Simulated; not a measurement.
## Single-point calculation, with input and output: Li (charge +0.25)

The run: single-point calculation of Li (I-43d, 8 atoms in the cell, total charge +0.25). Method and program: DFT PBE, scalar-relativistic, plane waves, PAW, no spin polarisation.

The structure derives from a Materials Project entry. Figures and captions count atoms from 1; the log counts them from 0 in places.

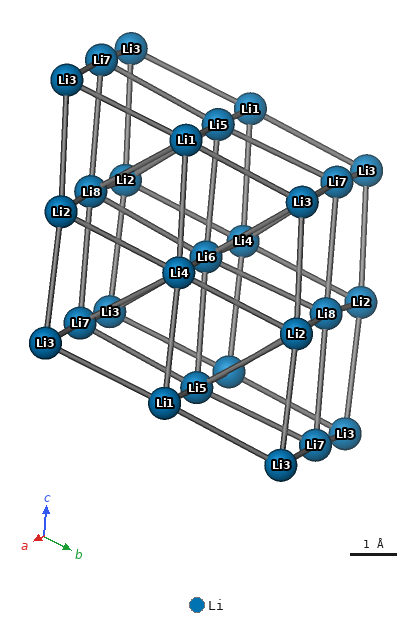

*The input geometry (ball-and-stick view of the cell of the calculation, seen slightly off an axis; atoms are numbered from 1 in the order of the input).*

Near neighbours in the crystal (not all of them lie inside the picture): Li has 8 Li at 2.97 Å.

### Input file
```yaml
crystal:
  lattice:
    - [-3.4324001, 3.4324001, 3.4324001]
    - [3.4324001, -3.4324001, 3.4324001]
    - [3.4324001, 3.4324001, -3.4324001]
  atoms:
    - { symbol: Li, position: [0.01159943, 0.5, 0.0] }
    - { symbol: Li, position: [0.0, 0.01159943, 0.5] }
    - { symbol: Li, position: [0.98840057, 0.98840057, 0.98840057] }
    - { symbol: Li, position: [0.0, 0.51159943, 0.5] }
    - { symbol: Li, position: [0.51159943, 0.5, 0.0] }
    - { symbol: Li, position: [0.48840057, 0.48840057, 0.48840057] }
    - { symbol: Li, position: [0.5, 0.0, 0.01159943] }
    - { symbol: Li, position: [0.5, 0.0, 0.51159943] }
total_charge: 0.25
basis:
  ecutwfc: 500
  fft_grid_basis: typed
kpoints:
  mp_grid: { grid: [8, 8, 8] }
hamiltonian:
  xc: pbe
scf:
  occupations: { method: gaussian, width: 0.05 }
output:
  forces: true
  stress: true
  eigenvalues: true
  bader: true
  write_density: true
  volumetric_format: npy
```

Hardware: 2 threads of Arm Neoverse V2, 128 GiB of memory available, shared host.

Launched with:
```bash
dft run input.yaml --threads 2 --pin off --max-ram 5120MiB --backend cpu --events-out ev --progress --plain --runs-dir out
```

### Output
```
Engine: dft, aarch64-unknown-linux-gnu
Pseudopotentials: kind: paw
Pseudopotential: Li, paw, valence charge 3, recommended cutoff 420 eV (normal), Li.paw
Functional definition: PBE
  parameter kappa = 0.804
  parameter beta = 0.06672455060314922
  exchange = pbe_x(kappa = kappa, mu = beta*pi^2/3)
  correlation = pbe_c(beta = beta)
Crystal: 8 atoms, lattice volume = 161.754 Å³
Basis set: ecut = 500 eV, 4093 PW (Γ), exchange–correlation on 90×90×90 points (8 copies of the dense FFT grid, shifted against one another)
Bands: 20, of which v1, the nominal top of the filled ones, is band 12 counted from 1 (11 counted from 0)
Symmetry: 24 space group operations
Space group: I-43d (ITA 220), of the structure as read, at distance tolerance 5.4e-5 Å
k-points: 29 of 512 (time reversal used)
Non-local potential: Li, projectors of the file, l = 0: 3, l = 1: 2, l = 2: 1
PAW form: soft (Blöchl's): semilocal exchange-correlation on the pseudo side does not see the compensation charge
PAW one-centre angular grid: Li, 110 points (default); XC on 64 Gauss nodes
Initial density: superposition of atomic densities (neutral atoms scaled as one to the charged cell's electrons: chi_scale 0, normalization atom), corrected by the library's trained network
Initial wavefunctions: pseudopotential atomic-orbital guess
Functional: x = pbe(κ = 0.804, μ = 0.2195149727645171), c = pbe(β = 0.06672455060314922)
SCF iter   1: F=—  HF=-1637.769557 eV  |F-HF|=—  |Δ(HF+E_count)|=         —  Δρ=6.70e-3  dr2=4.33e-2  ethr=1.77e-3  ⟨swp⟩=5.4  Hψ=2491  notcnv=0  defer=3
preconditioner: auto → Kerker (q_TF=auto, 1.982 Å⁻¹)  [metal: Δε(μ)=0.037 eV  Ē_g=3.996 eV  σ=0.050 eV  W_gap=0.38  n_scr=18 (ndim 8)  ℏωp=8.1 eV  f_vac=0.000  D(μ)=4.65/eV (n_scr^D=42)]
SCF iter   2: F=—  HF=-1637.757572 eV  |F-HF|=—  |Δ(HF+E_count)|=   1.20e-2  Δρ=3.79e-3  dr2=1.62e-2  ethr=1.82e-4  ⟨swp⟩=1.6  Hψ=852  notcnv=0  defer=47
SCF iter   3: F=—  HF=-1637.750676 eV  |F-HF|=—  |Δ(HF+E_count)|=   6.90e-3  Δρ=3.96e-4  dr2=2.04e-4  ethr=6.84e-5  ⟨swp⟩=2.8  Hψ=911  notcnv=0  defer=47
SCF iter   4: F=—  HF=-1637.750777 eV  |F-HF|=—  |Δ(HF+E_count)|=   1.01e-4  Δρ=8.49e-5  dr2=6.94e-6  ethr=8.57e-7  ⟨swp⟩=1.0  Hψ=501  notcnv=0  defer=47
SCF iter   5: F=—  HF=-1637.750794 eV  |F-HF|=—  |Δ(HF+E_count)|=   1.72e-5  Δρ=8.12e-6  dr2=6.46e-8  ethr=2.92e-8  ⟨swp⟩=1.1  Hψ=513  notcnv=0  defer=47
SCF iter   6: F=-1637.750795 eV  HF=-1637.750795 eV  |F-HF|=9.27e-10  |Δ(HF+E_count)|=   1.59e-7  Δρ=9.14e-7  dr2=1.50e-9  ethr=2.72e-10  ⟨swp⟩=5.5  Hψ=2207  notcnv=0
SCF 1 converged in 6 iterations: F = -1637.750795 eV  dr2 = 1.50e-9
  greatest PAW one-centre occupation: 1.000 electrons in one spin orbital (limit 2), on the Li atom at site 4 (counted from 0), in its partial waves of l = 0
```

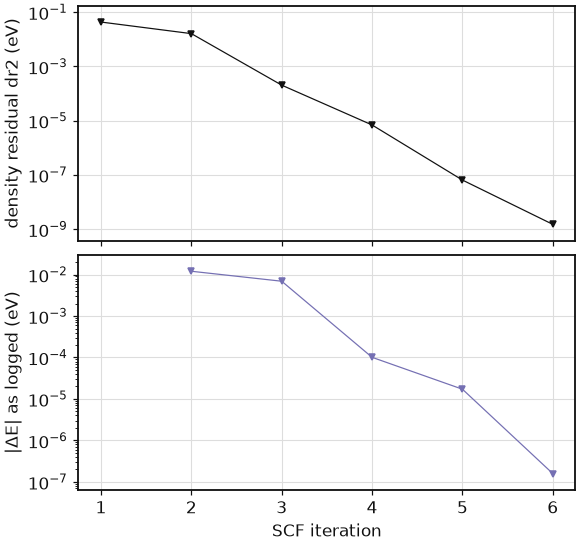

*Convergence of the self-consistent field: density residual dr2 and size of the energy change against the SCF iteration.*

The residual falls at every step.

```
SCF converged after 6 iterations
Free energy (F): -1637.750795 eV
Harris-Foulkes:  -1637.750795 eV  (|F-HF|=9.27e-10)
Internal energy: -1637.744975 eV  (E = F + TS)
E sigma→0 (E₀):  -1637.747885 eV
Entropy (-TS):   -0.005820 eV (-0.727 meV/atom)
Fermi energy:    1.024616 eV
--- Per-component energies (eV) ---
  E_band       = -729.818205
  E_kinetic    = 168.105229
  E_local      = -1057.195401  (includes V_loc(G=0)·N_el)
  E_nonlocal   = -266.038696
  E_hartree    = 313.992695
  E_xc         = -78.951050
  E_vxc        = -101.602033  (∫ρ·V_xc dr)
  E_paw        = -168.058887  (= ΣΔE_a)
  E_vpaw       = -101.071828  (= ΣTr[D̂ρ^β])
  E_aug_tail   = -0.000829  (compensation charges beyond the density's cutoff)
  E_ewald      = -549.598035
  E_smearing   = -0.005820  (= −TS)
  E_closure    = 0.000000  (closes the sum)
  E_deformation_potential = 2.026738  (in the stress; not in F)
  Σ components = -1637.750795   (vs F -1637.750795, Δ=0.00e0)
--- Forces (eV/Å), atoms counted from 1 ---
  atom   1  Li     0.00270774    -0.00270774    -0.00270774
  atom   2  Li    -0.00270774     0.00270774    -0.00270774
  atom   3  Li     0.00270774     0.00270774     0.00270774
  atom   4  Li    -0.00270774     0.00270774    -0.00270774
  atom   5  Li     0.00270774    -0.00270774    -0.00270774
  atom   6  Li     0.00270774     0.00270774     0.00270774
  atom   7  Li    -0.00270774    -0.00270774     0.00270774
  atom   8  Li    -0.00270774    -0.00270774     0.00270774
  max |Σ_I F_I| component: 4.34e-18 eV/Å
--- Stress (GPa, compression-positive) ---
        1.234196       0.000000      -0.000000
        0.000000       1.234196       0.000000
       -0.000000      -0.000000       1.234196
  P = ⅓ Tr σ = 1.2342 GPa (12.342 kbar)
--- Band table (eV; the first three rows and the last of 29) ---
  k-point 0: bands = ["-45.4636", "-45.4442", "-45.4442", "-45.4442", "-45.4441", "-45.4441", "-45.4441", "-45.4311", "-2.4891", "1.3343", "1.3343", "1.3360", "1.3360", "1.3360", "1.3410", "4.3106", "4.3106", "4.3106", "4.3327", "4.3327"]
  k-point 1: bands = ["-45.4629", "-45.4449", "-45.4443", "-45.4442", "-45.4441", "-45.4441", "-45.4436", "-45.4316", "-2.4150", "0.9162", "1.2708", "1.2722", "1.3027", "1.3038", "1.4355", "4.3507", "4.4905", "4.4980", "4.4999", "4.5122"]
  k-point 2: bands = ["-45.4608", "-45.4470", "-45.4443", "-45.4443", "-45.4440", "-45.4440", "-45.4422", "-45.4330", "-2.1923", "0.1284", "1.1545", "1.1552", "1.2095", "1.2101", "1.7268", "4.4206", "4.7649", "4.9629", "4.9860", "4.9910"]
  k-point 28: bands = ["-45.4457", "-45.4457", "-45.4457", "-45.4457", "-45.4457", "-45.4457", "-45.4426", "-45.4426", "-0.0686", "-0.0686", "-0.0686", "-0.0686", "-0.0686", "-0.0686", "4.4774", "4.4774", "4.4774", "4.4774", "4.4774", "4.4774"]
--- Bader charges: 8 sites ---
  site symbol  charge [e]  shift [e] shared [e]
     0     Li      0.7954     0.0005     0.0312
     1     Li      0.7954     0.0005     0.0312
     2     Li      0.7954     0.0005     0.0313
     3     Li      0.7954     0.0005     0.0313
     4     Li      0.7954     0.0005     0.0313
     5     Li      0.7954     0.0005     0.0312
     6     Li      0.7954     0.0005     0.0312
     7     Li      0.7954     0.0005     0.0313
  maxima off the nuclei: 48, with 6.1135 electrons
  on the straight line to a nucleus their density falls by 4.2e-2 to 4.4e-2 of itself; PAW files or a low cutoff
  can make one that falls by little (a run on other files and one at a higher cutoff tell): if they did, read the shared
  charge, to which what the maxima have on the atom's side is counted
  estimated error of the sums over rays = 1.4e-3 e
```

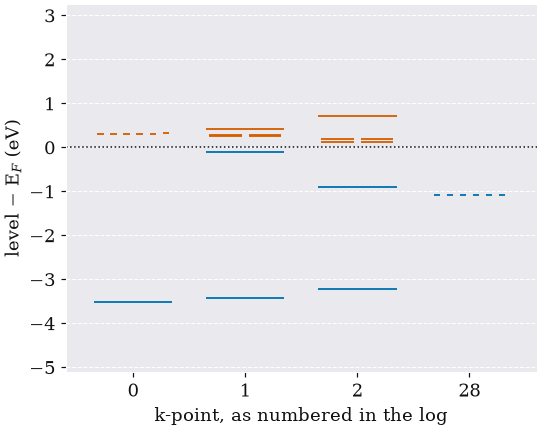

*Kohn–Sham levels near the Fermi level (dotted) at the few k-points that the log prints; levels within 0.02 eV of each other stand side by side.*

The system is metallic on the full mesh.

### Summary

```tsv
quantity	value
outcome	converged
space group (tolerance 0.01 Å)	I-43d (220)
electrons treated	23.750
free energy	−1637.7508 eV
Fermi energy	1.025 eV
gap on the k-point mesh	none (metallic)
pressure	1.23 GPa
largest force (length of the vector)	0.005 eV/Å
wall time	3.9 min (CPU time 7.7 min)
peak memory	0.45 GiB
```
